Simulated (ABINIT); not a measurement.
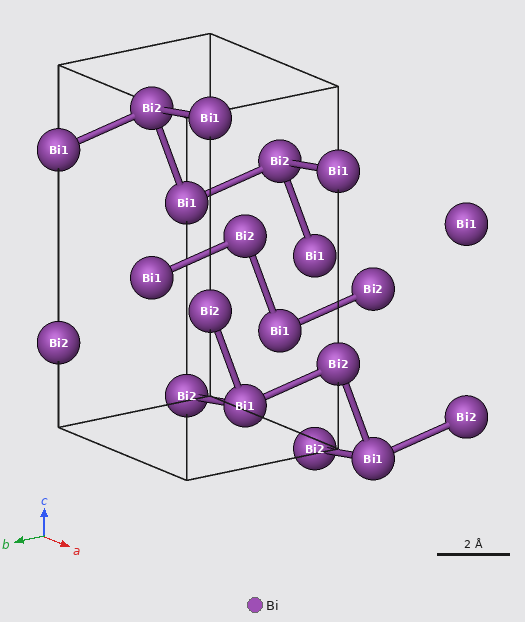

Fig. 1: The structure (ball-and-stick view of the cell 3 times as large as that of the calculation, set on its symmetry axes, repeated 2 × 1 × 1, seen at an oblique angle; atoms are numbered from 1 in the order of the input). An atom can appear more than once, as a periodic image. Near neighbours in the periodic cell (some may lie outside the picture): Bi has 3 Bi at 3.06 Å.

**Bi: band-structure run (part 1 of 3)**

System: Bi (R-3m, 2 atoms in the cell).
Method: Kohn-Sham DFT of a periodic cell, TB-mBJ, JTH PAW LDA v2.0, no spin polarisation (ABINIT 10.8.3).

The structure derives from an entry of the Crystallography Open Database.

**Input**
```
# Datasets: ground state, then fixed potential
ndtset 2

# Pseudopotentials
pp_dirpath "./"
pseudos "Bi.LDA_PW-JTH.xml"

# Structure
acell 4.7289800521 4.7289800521 4.7289800521 Angstrom
rprim
     0.4794902865     0.2768338460     0.8327377059
    -0.4794902865     0.2768338460     0.8327377059
     0.0000000000    -0.5536676920     0.8327377059
ntypat 1
znucl 83
natom 2
typat 1 1
xred
     0.7660000000     0.7660000000     0.7660000000
     0.2340000000     0.2340000000     0.2340000000

# Plane-wave basis
ecut 36.0
pawecutdg 58.0

# Exchange and correlation
ixc -208012
usekden 1
pawxcdev 0

# Bands and occupations
occopt 3
tsmear 0.05 eV

# SCF cycle
nstep 100
diemix 0.3
optforces 0
optstress 0

# Output
iomode 3
prtwf 0
prteig 0
prtebands 0
enunit 1
prtden1 1
prtkden1 1
prtvha1 1
prtvclmb1 1
prtpot1 1

# Dataset 1
kptopt1 1
ngkpt1 4 4 4
nshiftk1 1
shiftk1 0.0 0.0 0.0
nband1 19
tolvrs1 1.0e-7

# Dataset 2: bands along G-L-B1
iscf2 -2
getden2 1
getkden2 1
nband2 25
nbdbuf2 4
tolwfr2 1.0e-11
kptopt2 -2
ndivsm2 8
prteig2 1
kptbounds2
     0.0000000000     0.0000000000     0.0000000000
     0.5000000000     0.0000000000     0.0000000000
     0.5000000000     0.2403434496    -0.2403434496
```

Machine: 1 thread of Intel Xeon (Sapphire Rapids), 128 GiB of memory available, shared host.

Run as:
```bash
abinit run.abi > log 2>&1
```

**What the program printed**
```
.Version 10.8.3 of ABINIT
 DATASET    1 : space group R-3 m (#166); Bravais hR (rhombohedral)
================================================================================
 Values of the parameters that define the memory need for DATASET  1.
     intxc =       0    ionmov =       0      iscf =       7    lmnmax =      18
     lnmax =       6     mgfft =      50  mpssoang =       3    mqgrid =    3001
     natom =       2  nloc_mem =       2    nspden =       1   nspinor =       1
    nsppol =       1      nsym =      12    n1xccc =       1    ntypat =       1
    occopt =       3   xclevel =       2
       mpw =        4918          nfft =      125000          nkpt =          13
 PAW method is used; the additional fine FFT grid is defined by:
   mgfftf=        64    nfftf =    262144
================================================================================
================================================================================

 DATASET    2 : space group R-3 m (#166); Bravais hR (rhombohedral)
================================================================================
 Values of the parameters that define the memory need for DATASET  2.
     intxc =       0    ionmov =       0      iscf =      -2    lmnmax =      18
     lnmax =       6     mgfft =      50  mpssoang =       3    mqgrid =    3001
     natom =       2  nloc_mem =       2    nspden =       1   nspinor =       1
    nsppol =       1      nsym =      12    n1xccc =       1    ntypat =       1
    occopt =       3   xclevel =       2
       mpw =        4892          nfft =      125000          nkpt =          19
 PAW method is used; the additional fine FFT grid is defined by:
   mgfftf=        64    nfftf =    262144
================================================================================
================================================================================

--------------------------------------------------------------------------------
------------- Echo of variables that govern the present computation ------------
--------------------------------------------------------------------------------
 -outvars: echo values of preprocessed input variables --------
            acell      8.9364771534E+00  8.9364771534E+00  8.9364771534E+00 Bohr
              amu      2.08980370E+02
           diemix      3.00000000E-01
             ecut      3.60000000E+01 Hartree
           enunit           1
           getden1          0
           getden2          1
          getkden1          0
          getkden2          1
             iscf1          7
             iscf2         -2
              ixc     -208012
           jdtset        1    2
           kptopt1          1
           kptopt2         -2
         kptrlatt        4    0    0      0    4    0      0    0    4
          kptrlen1     3.42796319E+01
          kptrlen2     3.00000000E+01
            natom           2
            nband1         19
            nband2         25
           nbdbuf1          0
           nbdbuf2          4
           ndtset           2
           ndivsm1          0
           ndivsm2          8
            ngfft          50      50      50
          ngfftdg          64      64      64
             nkpt1         13
             nkpt2         19
            nstep         100
             nsym          12
           ntypat           1
           occopt           3
        optforces           0
        optstress           0
        pawecutdg      5.80000000E+01 Hartree
         pawxcdev           0
        prtebands           0
           prteig1          0
           prteig2          1
          prtkden           1
           prtpot1          1
           prtpot2          0
         prtvclmb1          1
         prtvclmb2          0
           prtvha1          1
           prtvha2          0
            prtwf           0
            rprim      4.7949028650E-01  2.7683384600E-01  8.3273770590E-01
                      -4.7949028650E-01  2.7683384600E-01  8.3273770590E-01
                       0.0000000000E+00 -5.5366769200E-01  8.3273770590E-01
           shiftk1     0.00000000E+00  0.00000000E+00  0.00000000E+00
           shiftk2     5.00000000E-01  5.00000000E-01  5.00000000E-01
          spgroup         166
           tolvrs1     1.00000000E-07
           tolvrs2     0.00000000E+00
           tolwfr1     0.00000000E+00
           tolwfr2     1.00000000E-11
           tsmear      1.83746611E-03 Hartree
            typat      1  1
          usekden           1
           useylm           1
           xangst     -3.1697400823E-17  2.2722713936E-18  9.0495239996E+00
                      -8.5803543828E-17  1.1522867326E-16  2.7644759999E+00
            xcart     -5.9899406458E-17  4.2939706176E-18  1.7101121929E+01
                      -1.6214519847E-16  2.1775063431E-16  5.2241025214E+00
             xred      7.6600000000E-01  7.6600000000E-01  7.6600000000E-01
                       2.3400000000E-01  2.3400000000E-01  2.3400000000E-01
            znucl       83.00000

================================================================================

 chkinp: Checking input parameters for consistency, jdtset=   1.

 chkinp: Checking input parameters for consistency, jdtset=   2.

================================================================================
== DATASET  1 ==================================================================

--- !DatasetInfo
iteration_state: {dtset: 1, }
dimensions: {natom: 2, nkpt: 13, mband: 19, nsppol: 1, nspinor: 1, nspden: 1, mpw: 4918, }
cutoff_energies: {ecut:  36.0, pawecutdg:  58.0, }
electrons: {nelect:   3.00000000E+01, charge:   0.00000000E+00, occopt:   3.00000000E+00, tsmear:   1.83746611E-03, }
meta: {optdriver: 0, ionmov: 0, optcell: 0, iscf: 7, paral_kgb: 0, }
...

 Real(R)+Recip(G) space primitive vectors, cartesian coordinates (Bohr,Bohr^-1):
 R(1)=  4.2849540  2.4739193  7.4417415  G(1)=  0.1166874  0.0673695  0.0447924
 R(2)= -4.2849540  2.4739193  7.4417415  G(2)= -0.1166874  0.0673695  0.0447924
 R(3)=  0.0000000 -4.9478387  7.4417415  G(3)=  0.0000000 -0.1347390  0.0447924
 Unit cell volume ucvol=  4.7332291E+02 bohr^3
 Angles (23,13,12)=  5.73042342E+01  5.73042342E+01  5.73042342E+01 degrees

 Coarse grid specifications (used for wave-functions):

 getcut: wavevector=  0.0000  0.0000  0.0000  ngfft=  50  50  50
         ecut(hartree)=     36.000   => boxcut(ratio)=   2.07236

 Fine grid specifications (used for densities):

 getcut: wavevector=  0.0000  0.0000  0.0000  ngfft=  64  64  64
         ecut(hartree)=     58.000   => boxcut(ratio)=   2.08916

--- Pseudopotential description ------------------------------------------------
- pspini: atom type   1  psp file is ./Bi.LDA_PW-JTH.xml
 Pseudopotential format is: paw10
 basis_size (lnmax)=  6 (lmn_size= 18), orbitals=   0   0   1   1   2   2
 Spheres core radius: rc_sph= 2.41230754
 Shapefunction is BESSEL type: shapef(r,l)=aa(1,l)*jl(q(1,l)*r)+aa(2,l)*jl(q(2,l)*r)
 Radius for shape functions =  2.20555141
 Compensation charge density is not taken into account in XC energy/potential

   1.57991952E+03                                ecore*ucvol(ha*bohr**3)
--------------------------------------------------------------------------------

================================================================================

--- !BeginCycle
iteration_state: {dtset: 1, }
solver: {iscf: 7, nstep: 100, nline: 4, wfoptalg: 10, }
tolerances: {tolvrs: 1.00E-07, }
...

     iter   Etot(hartree)      deltaE(h)  residm     vres2
 ETOT  1  -106.41708622105    -1.064E+02 6.068E+01 4.326E+03
 ETOT  2  -118.74206337630    -1.232E+01 4.235E-01 4.201E+02
 ETOT  3  -118.94438973877    -2.023E-01 2.335E-01 2.213E+02
 ETOT  4  -118.85427867980     9.011E-02 4.479E-02 8.532E+01
 ETOT  5  -118.73354436943     1.207E-01 1.178E-01 2.086E+02
 ETOT  6  -118.59052893216     1.430E-01 6.131E-02 4.375E+02
 ETOT  7  -118.64334900576    -5.282E-02 4.252E-02 2.042E+02
 ETOT  8  -118.98836308769    -3.450E-01 3.975E-02 3.324E+02
 ETOT  9  -119.13274776578    -1.444E-01 2.811E-02 2.995E+02
 ETOT 10  -119.08406851507     4.868E-02 4.642E-03 8.569E+01
[... 43 further cycles ...]
 ETOT 54  -118.90808396847     1.175E-07 1.145E-07 2.466E-05
 ETOT 55  -118.90810384746    -1.988E-05 2.255E-08 1.032E-05
 ETOT 56  -118.90811324479    -9.397E-06 3.699E-08 6.112E-06
 ETOT 57  -118.90813240370    -1.916E-05 9.937E-09 1.813E-06
 ETOT 58  -118.90813752348    -5.120E-06 1.537E-08 9.172E-07
 ETOT 59  -118.90814371886    -6.195E-06 5.154E-09 5.548E-07
 ETOT 60  -118.90814739413    -3.675E-06 8.030E-09 3.021E-07
 ETOT 61  -118.90819905150    -5.166E-05 3.520E-09 9.121E-06
 ETOT 62  -118.90817029641     2.876E-05 1.468E-08 3.638E-07
 ETOT 63  -118.90816296766     7.329E-06 2.642E-09 3.768E-08

 At SCF step   63       vres2   =  3.77E-08 < tolvrs=  1.00E-07 =>converged.

Result for kinetic energy density :

--------------------------------------------------------------------------------
 Total kinetic energy density [Ha/Bohr^3]
)     Maximum=    1.1251E-01  at reduced coord.    0.7031    0.7344    0.7500
)     Minimum=    9.4966E-04  at reduced coord.    0.0000    0.0000    0.0000
   Integrated=    9.3303E+00
--------------------------------------------------------------------------------

--- !ResultsGS
iteration_state: {dtset: 1, }
comment   : Summary of ground state results
lattice_vectors:
- [  4.2849540,   2.4739193,   7.4417415, ]
- [ -4.2849540,   2.4739193,   7.4417415, ]
- [  0.0000000,  -4.9478387,   7.4417415, ]
lattice_lengths: [   8.93648,    8.93648,    8.93648, ]
lattice_angles: [ 57.304,  57.304,  57.304, ] # degrees, (23, 13, 12)
lattice_volume:   4.7332291E+02
convergence: {deltae:  7.329E-06, res2:  3.768E-08, residm:  2.642E-09, diffor:  0.000E+00, }
etotal    :  -1.18908163E+02
entropy   :   0.00000000E+00
fermie    :   2.32103950E-01
cartesian_stress_tensor: null
pressure_GPa: null
xred      :
- [  7.6600E-01,   7.6600E-01,   7.6600E-01, Bi]
- [  2.3400E-01,   2.3400E-01,   2.3400E-01, Bi]
cartesian_forces: null
force_length_stats: {min: null, max: null, mean: null, }
...

 Integrated electronic density in atomic spheres:
 ------------------------------------------------
 Atom  Sphere_radius  Integrated_density
    1        2.41231         12.17747868
    2        2.41231         12.17747868

================================================================================

 ----iterations are completed or convergence reached----

 Mean square residual over all n,k,spin=   16.105E-12; max=  26.423E-10
 reduced coordinates (array xred) for    2 atoms
       0.766000000000      0.766000000000      0.766000000000
       0.234000000000      0.234000000000      0.234000000000
 rms dE/dt=  0.0000E+00; max dE/dt=  0.0000E+00; dE/dt below (all hartree)
    1       0.000000000000      0.000000000000      0.000000000000
    2       0.000000000000      0.000000000000      0.000000000000

 cartesian coordinates (angstrom) at end:
    1     -0.00000000000000     0.00000000000000     9.04952399961535
    2     -0.00000000000000     0.00000000000000     2.76447599988250
 length scales=  8.936477153350  8.936477153350  8.936477153350 bohr
              =  4.728980052100  4.728980052100  4.728980052100 angstroms
 Fermi (or HOMO) energy (eV) =   6.31587   Average Vxc (eV)=  -7.50479
 Eigenvalues (   eV  ) for nkpt=  13  k points:
 kpt#   1, nband= 19, wtk=  0.01563, kpt=  0.0000  0.0000  0.0000 (reduced coord)
 -16.94827  -16.94827  -16.78610  -16.78610  -16.77046  -16.60858  -16.59609  -16.59609
 -16.48604  -16.48604   -6.60319   -0.85476    4.96700    5.19300    5.19300    9.02760
   9.51450    9.51450   12.31910
 prteigrs : prtvol=0 or 1, do not print more k-points.

--- !EnergyTerms
iteration_state     : {dtset: 1, }
comment             : Components of total free energy in Hartree
kinetic             :  9.33029787537920E+00
hartree             :  4.02070756822864E+01
xc                  : -7.37201553921140E-01
Ewald energy        : -1.02660380802320E+02
psp_core            :  3.33793162217866E+00
local_psp           : -1.30234076882831E+02
PAW spherical_terms :  6.18484043989327E+01
internal            : -1.18907949660295E+02
'-kT*entropy'       : -2.13307360092415E-04
total_energy        : -1.18908162967656E+02
total_energy_eV     : -3.23565595031293E+03
...

--- !EnergyTermsDC
iteration_state     : {dtset: 1, }
comment             : '"Double-counting" decomposition of free energy'
band_energy         : -1.19349787582991E+01
Ewald energy        : -1.02660380802320E+02
psp_core            :  3.33793162217866E+00
xc_dc               : -3.67734653042622E+01
PAW spherical_terms :  2.91229778961357E+01
internal            : -1.18907915346567E+02
'-kT*entropy'       : -2.13307360092415E-04
total_energy_dc     : -1.18908128653927E+02
total_energy_dc_eV  : -3.23565501658881E+03
...

--- !EnergyTermsWithPAWCore
iteration_state     : {dtset: 1, }
comment             : 'Components of total free energy, including PAW core contributions'
Total energy        : -4.22897236391571E+04
Total energy DC     : -4.22897236048434E+04
Total energy (eV)   : -1.15076200418090E+06
Total energy DC (eV): -1.15076200324717E+06
...

================================================================================
== DATASET  2 ==================================================================

--- !DatasetInfo
iteration_state: {dtset: 2, }
dimensions: {natom: 2, nkpt: 19, mband: 25, nsppol: 1, nspinor: 1, nspden: 1, mpw: 4892, }
cutoff_energies: {ecut:  36.0, pawecutdg:  58.0, }
electrons: {nelect:   3.00000000E+01, charge:   0.00000000E+00, occopt:   3.00000000E+00, tsmear:   1.83746611E-03, }
meta: {optdriver: 0, ionmov: 0, optcell: 0, iscf: -2, paral_kgb: 0, }
...

 mkfilename : getden/=0, take file _DEN from output of DATASET   1.

 mkfilename : getkden/=0, take file _KDEN from output of DATASET   1.

 Real(R)+Recip(G) space primitive vectors, cartesian coordinates (Bohr,Bohr^-1):
 R(1)=  4.2849540  2.4739193  7.4417415  G(1)=  0.1166874  0.0673695  0.0447924
 R(2)= -4.2849540  2.4739193  7.4417415  G(2)= -0.1166874  0.0673695  0.0447924
 R(3)=  0.0000000 -4.9478387  7.4417415  G(3)=  0.0000000 -0.1347390  0.0447924
 Unit cell volume ucvol=  4.7332291E+02 bohr^3
 Angles (23,13,12)=  5.73042342E+01  5.73042342E+01  5.73042342E+01 degrees

 Coarse grid specifications (used for wave-functions):

 getcut: wavevector=  0.0000  0.0000  0.0000  ngfft=  50  50  50
         ecut(hartree)=     36.000   => boxcut(ratio)=   2.07236

 Fine grid specifications (used for densities):

 getcut: wavevector=  0.0000  0.0000  0.0000  ngfft=  64  64  64
         ecut(hartree)=     58.000   => boxcut(ratio)=   2.08916
--------------------------------------------------------------------------------
```
